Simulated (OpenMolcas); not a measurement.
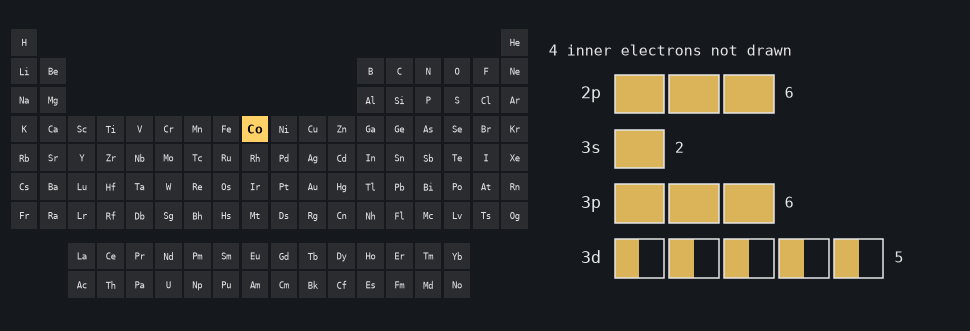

Left, the place of cobalt in the periodic table; right, the outer shells of the leading configuration of the lowest level: a box for each of the 2l + 1 orbitals, shaded by the share of the shell that is filled, with the electron count at the right.

**Co⁴⁺: multiconfigurational calculation (part 1 of 2)**

Co⁴⁺, among 6 point charges of −1 e at 1.96 Å, trigonal antiprism (D3d), axial distortion 1.02, whose field is part of the energies. Computed at this level: state-averaged CASSCF, active space 5 electrons in the shell 3d, basis ANO-RCC-VDZP, DKH2 scalar Hamiltonian, spin-orbit coupling by RASSI with atomic mean-field integrals (OpenMolcas).

Input:
```
&GATEWAY
Coord
1

Co 0.0 0.0 0.0
Basis=ANO-RCC-VDZP
Group=XYZ
NoMove
AngMom=0.0 0.0 0.0
AMFI
XField
3 Angstrom 0
0.000000 1.621661 1.100825 -1.000000
1.404399 -0.810830 1.100825 -1.000000
1.404399 0.810830 -1.100825 -1.000000
&SEWARD
&RASSCF
FileOrb=start.orb
Symmetry=1
Spin=6
nActEl=5 0 0
Inactive=3 6
Ras2=5 0
CIRoot=1 1 1
SDav=1
CIMx=300
Iter=120 100
PrWF=0.3
OrbListing=Nothing
MaxOrb=0
>>> COPY $Project.JobIph JOB001
&RASSCF
FileOrb=start.orb
Symmetry=1
Spin=4
nActEl=5 0 0
Inactive=3 6
Ras2=5 0
CIRoot=24 24 1
SDav=24
CIMx=300
Iter=120 100
PrWF=0.3
OrbListing=Nothing
MaxOrb=0
>>> COPY $Project.JobIph JOB002
&RASSCF
FileOrb=start.orb
Symmetry=1
Spin=2
nActEl=5 0 0
Inactive=3 6
Ras2=5 0
CIRoot=75 75 1
SDav=75
CIMx=300
Iter=120 100
PrWF=0.3
OrbListing=Nothing
MaxOrb=0
>>> COPY $Project.JobIph JOB003
&RASSI
NrOfJobIphs=3 1 24 75
1
1 2 3 4 5 6 7 8 9 10 11 12 13 14 15 16 17 18 19 20 21 22 23 24
1 2 3 4 5 6 7 8 9 10 11 12 13 14 15 16 17 18 19 20 21 22 23 24 25 26 27
28 29 30 31 32 33 34 35 36 37 38 39 40 41 42 43 44 45 46 47 48 49 50 51
52 53 54 55 56 57 58 59 60 61 62 63 64 65 66 67 68 69 70 71 72 73 74 75
IphNames
JOB001
JOB002
JOB003
EJob
SpinOrbit
DIPRint=1.0
SOCoupling=1000.0
Subsets=2
Property=9
'ANGMOM' 1 'ANGMOM' 2 'ANGMOM' 3 'MLTPL  1' 1 'MLTPL  1' 2 'MLTPL  1' 3
'AMFI' 1 'AMFI' 2 'AMFI' 3
SOProperty=3
'ANGMOM' 1 'ANGMOM' 2 'ANGMOM' 3
```

The file start.orb holds starting orbitals from an earlier step. A driver script formed the levels outside the program, from RASSI's spin-orbit matrix and the active-space energies, averaged over the components of each term or state.

Launched with:
```bash
OMP_NUM_THREADS=1 MOLCAS_MEM=1689 MOLCAS_PROJECT=a pymolcas a.inp > a.log  # once for each step of the input, in one work folder
```

Log (extracts):
```
--- SEWARD ---
Basis set label: CO.ANO-RCC...5S4P2D1F.

      Electronic valence basis set:
      ------------------
      Associated Effective Charge  27.000000 au
      Associated Actual Charge     27.000000 au
      Nuclear Model: Point charge

      Shell  nPrim  nBasis  Cartesian Spherical Contaminant
         s      21       5        X
         p      15       4        X
         d      10       2                 X
         f       6       1                 X
                  Relativistic Douglas-Kroll-Hess integrals:
                    - DKH order of Hamiltonian: 2
                    - DKH order of Properties : 0
                  Atomic mean-field integrals
--- RASSCF ---
Wave function specifications:
      -----------------------------

      Number of closed shell electrons          18
      Number of electrons in active shells       5
      Max number of holes in RAS1 space          0
      Max nr of electrons in RAS3 space          0
      Number of inactive orbitals                9
      Number of active orbitals                  5
      Number of secondary orbitals              20
      Spin quantum number                      2.5
      State symmetry                             1
Orbital specifications:
      -----------------------

      Symmetry species                           1   2
                                                ag  au
      Frozen orbitals                            0   0
      Inactive orbitals                          3   6
      Active orbitals                            5   0
      RAS1 orbitals                              0   0
      RAS2 orbitals                              5   0
      RAS3 orbitals                              0   0
      Secondary orbitals                         7  13
      Deleted orbitals                           0   0
      Number of basis functions                 15  19
      Number of CSFs                             1
      Number of root(s) required                 1
      Iter CI   SX   CI       RASSCF       Energy    max ROT     max BLB   max BLB  Level Ln srch  Step   QN
          iter iter root      energy       change     param      element    value   shift minimum  type update
 Nr of preliminary CI iterations:   1
      Total energies have been shifted. Add                -1000.00 au
        1   1    6    1  -393.74671961    0.00E+00  -2.20E-01*   4  10 2 -7.19E-01*  0.00   0.00    SX    NO
        2   1    5    1  -394.48501970   -7.38E-01* -2.76E-02    6  12 2  3.22E-01*  0.00   0.00    SX    NO
        3   1    5    1  -394.51014782   -2.51E-02* -2.43E-02    4  10 2 -5.44E-02*  0.00   0.00    SX    NO
        4   1    5    1  -394.51337012   -3.22E-03* -1.12E-02    6  12 2  3.94E-02*  0.00   0.00    SX    NO
        5   1    5    1  -394.51414764   -7.78E-04*  3.89E-03    4  10 2 -1.90E-02*  0.00   0.66    QN   YES
        6   1    4    1  -394.51444228   -2.95E-04* -1.15E-04    6  13 1  2.98E-04*  0.00   1.02    QN   YES
        7   1    3    1  -394.51444246   -1.75E-07* -1.97E-06    6  12 2  1.87E-05   0.00   1.01    QN   YES
        8   1    2    1  -394.51444246   -1.81E-10   6.47E-07    6  12 2  2.02E-06   0.00   1.10    QN   YES
      Convergence after  8 iterations
        9   1    2    1  -394.51444246   -1.82E-12   6.47E-07    6  10 1  3.73E-07   0.00   1.10    QN   YES
      Natural orbitals and occupation numbers for root  1
      sym 1:   1.000000   1.000000   1.000000   1.000000   1.000000
::    RASSCF root number  1 Total energy:  -1394.51444246
--- RASSCF ---
Wave function specifications:
      -----------------------------

      Number of closed shell electrons          18
      Number of electrons in active shells       5
      Max number of holes in RAS1 space          0
      Max nr of electrons in RAS3 space          0
      Number of inactive orbitals                9
      Number of active orbitals                  5
      Number of secondary orbitals              20
      Spin quantum number                      1.5
      State symmetry                             1
Orbital specifications:
      -----------------------

      Symmetry species                           1   2
                                                ag  au
      Frozen orbitals                            0   0
      Inactive orbitals                          3   6
      Active orbitals                            5   0
      RAS1 orbitals                              0   0
      RAS2 orbitals                              5   0
      RAS3 orbitals                              0   0
      Secondary orbitals                         7  13
      Deleted orbitals                           0   0
      Number of basis functions                 15  19
      Number of CSFs                            24
      Number of root(s) required                24
      Iter CI   SX   CI       RASSCF       Energy    max ROT     max BLB   max BLB  Level Ln srch  Step   QN
          iter iter root      energy       change     param      element    value   shift minimum  type update
 Nr of preliminary CI iterations:   1
      Total energies have been shifted. Add                -1000.00 au
        1   1    5    0  -394.26931156    0.00E+00   1.37E-02    4  11 1 -2.53E-02*  0.00   0.00    SX    NO
        2   1    5    0  -394.27042422   -1.11E-03* -4.75E-03    6  10 2 -2.02E-02*  0.00   0.00    SX    NO
        3   1    4    0  -394.27059082   -1.67E-04* -2.70E-03    6  10 2  8.39E-03*  0.00   0.00    SX    NO
        4   1    4    0  -394.27063343   -4.26E-05* -1.37E-03    6  10 2 -4.56E-03*  0.00   0.00    SX    NO
        5   1    4    0  -394.27064488   -1.15E-05* -4.69E-04    6  10 2  2.34E-03*  0.00   0.66    QN   YES
        6   1    3    0  -394.27064906   -4.18E-06* -7.87E-07    6  10 2  2.87E-06   0.00   1.00    QN   YES
        7   1    2    0  -394.27064906   -1.21E-11  -2.46E-08    4   9 2  8.70E-08   0.00   1.00    QN   YES
      Convergence after  7 iterations
        8   1    2    0  -394.27064906    1.14E-12  -2.46E-08    4  12 2 -1.13E-08   0.00   1.00    QN   YES
      Natural orbitals and occupation numbers for root  1
      sym 1:   0.767036   0.927204   1.232507   1.072288   1.000965
      Natural orbitals and occupation numbers for root  2
      sym 1:   0.932954   0.762382   1.231001   1.067046   1.006617
      Natural orbitals and occupation numbers for root  3
      sym 1:   0.846277   0.846279   1.000000   1.153721   1.153723
::    RASSCF root number  1 Total energy:  -1394.32269916
::    RASSCF root number  2 Total energy:  -1394.32269916
::    RASSCF root number  3 Total energy:  -1394.32265261
::    RASSCF root number  4 Total energy:  -1394.32218135
::    RASSCF root number  5 Total energy:  -1394.32217433
::    RASSCF root number  6 Total energy:  -1394.32217433
::    RASSCF root number  7 Total energy:  -1394.32190672
::    RASSCF root number  8 Total energy:  -1394.32190672
::    RASSCF root number  9 Total energy:  -1394.32178005
::    RASSCF root number 10 Total energy:  -1394.29135718
::    RASSCF root number 11 Total energy:  -1394.29135718
::    RASSCF root number 12 Total energy:  -1394.29117458
::    RASSCF root number 13 Total energy:  -1394.27574692
::    RASSCF root number 14 Total energy:  -1394.27574692
::    RASSCF root number 15 Total energy:  -1394.27556471
::    RASSCF root number 16 Total energy:  -1394.27508547
::    RASSCF root number 17 Total energy:  -1394.27508547
::    RASSCF root number 18 Total energy:  -1394.19274672
::    RASSCF root number 19 Total energy:  -1394.19265893
::    RASSCF root number 20 Total energy:  -1394.19265893
::    RASSCF root number 21 Total energy:  -1394.19170502
::    RASSCF root number 22 Total energy:  -1394.19169540
::    RASSCF root number 23 Total energy:  -1394.19169540
::    RASSCF root number 24 Total energy:  -1394.19112427
--- RASSCF ---
Wave function specifications:
      -----------------------------

      Number of closed shell electrons          18
      Number of electrons in active shells       5
      Max number of holes in RAS1 space          0
      Max nr of electrons in RAS3 space          0
      Number of inactive orbitals                9
      Number of active orbitals                  5
      Number of secondary orbitals              20
      Spin quantum number                      0.5
      State symmetry                             1
Orbital specifications:
      -----------------------

      Symmetry species                           1   2
                                                ag  au
      Frozen orbitals                            0   0
      Inactive orbitals                          3   6
      Active orbitals                            5   0
      RAS1 orbitals                              0   0
      RAS2 orbitals                              5   0
      RAS3 orbitals                              0   0
      Secondary orbitals                         7  13
      Deleted orbitals                           0   0
      Number of basis functions                 15  19
      Number of CSFs                            75
      Number of root(s) required                75
      Iter CI   SX   CI       RASSCF       Energy    max ROT     max BLB   max BLB  Level Ln srch  Step   QN
          iter iter root      energy       change     param      element    value   shift minimum  type update
 Nr of preliminary CI iterations:   1
      Total energies have been shifted. Add                -1000.00 au
        1   1    5    0  -394.12518158    0.00E+00  -8.26E-03    6  13 1 -1.53E-02*  0.00   0.00    SX    NO
        2   1    4    0  -394.12559076   -4.09E-04* -2.83E-03    6  10 2 -1.23E-02*  0.00   0.00    SX    NO
        3   1    4    0  -394.12565113   -6.04E-05* -1.62E-03    6  10 2  5.04E-03*  0.00   0.00    SX    NO
        4   1    4    0  -394.12566652   -1.54E-05* -8.19E-04    6  10 2 -2.75E-03*  0.00   0.00    SX    NO
        5   1    4    0  -394.12567063   -4.11E-06* -2.80E-04    6  10 2  1.40E-03*  0.00   0.66    QN   YES
        6   1    2    0  -394.12567213   -1.49E-06* -3.76E-07    6  13 1 -9.46E-07   0.00   1.00    QN   YES
        7   1    2    0  -394.12567213   -1.59E-12   1.97E-08    4  12 2 -1.04E-07   0.00   1.08    QN   YES
      Convergence after  7 iterations
        8   1    2    0  -394.12567213   -2.27E-12   1.97E-08    5  11 2 -9.51E-09   0.00   1.08    QN   YES
      Natural orbitals and occupation numbers for root  1
      sym 1:   0.827575   0.827574   1.004789   1.170030   1.170031
      Natural orbitals and occupation numbers for root  2
      sym 1:   0.838046   0.831273   1.151882   1.013047   1.165752
      Natural orbitals and occupation numbers for root  3
      sym 1:   0.835176   0.833812   1.148328   1.014091   1.168593
::    RASSCF root number  1 Total energy:  -1394.24103988
::    RASSCF root number  2 Total energy:  -1394.24102995
::    RASSCF root number  3 Total energy:  -1394.24102995
::    RASSCF root number  4 Total energy:  -1394.24088999
::    RASSCF root number  5 Total energy:  -1394.24064428
::    RASSCF root number  6 Total energy:  -1394.24064428
::    RASSCF root number  7 Total energy:  -1394.24061300
::    RASSCF root number  8 Total energy:  -1394.24057825
::    RASSCF root number  9 Total energy:  -1394.24057825
::    RASSCF root number 10 Total energy:  -1394.24054017
::    RASSCF root number 11 Total energy:  -1394.24052059
::    RASSCF root number 12 Total energy:  -1394.24052059
::    RASSCF root number 13 Total energy:  -1394.24007608
::    RASSCF root number 14 Total energy:  -1394.20601532
::    RASSCF root number 15 Total energy:  -1394.20592745
::    RASSCF root number 16 Total energy:  -1394.20592744
::    RASSCF root number 17 Total energy:  -1394.20350199
::    RASSCF root number 18 Total energy:  -1394.20350199
::    RASSCF root number 19 Total energy:  -1394.19738458
::    RASSCF root number 20 Total energy:  -1394.19737470
::    RASSCF root number 21 Total energy:  -1394.19737470
::    RASSCF root number 22 Total energy:  -1394.19711459
::    RASSCF root number 23 Total energy:  -1394.19509502
::    RASSCF root number 24 Total energy:  -1394.19509502
::    RASSCF root number 25 Total energy:  -1394.19507117
::    RASSCF root number 26 Total energy:  -1394.17810349
::    RASSCF root number 27 Total energy:  -1394.17804008
::    RASSCF root number 28 Total energy:  -1394.17804008
::    RASSCF root number 29 Total energy:  -1394.17759711
::    RASSCF root number 30 Total energy:  -1394.17759710
```

(Continued in part 2.) Outcome of the run: converged.

Cost: the OpenMolcas run behind this took 18 s of wall time on one thread (processor not recorded).
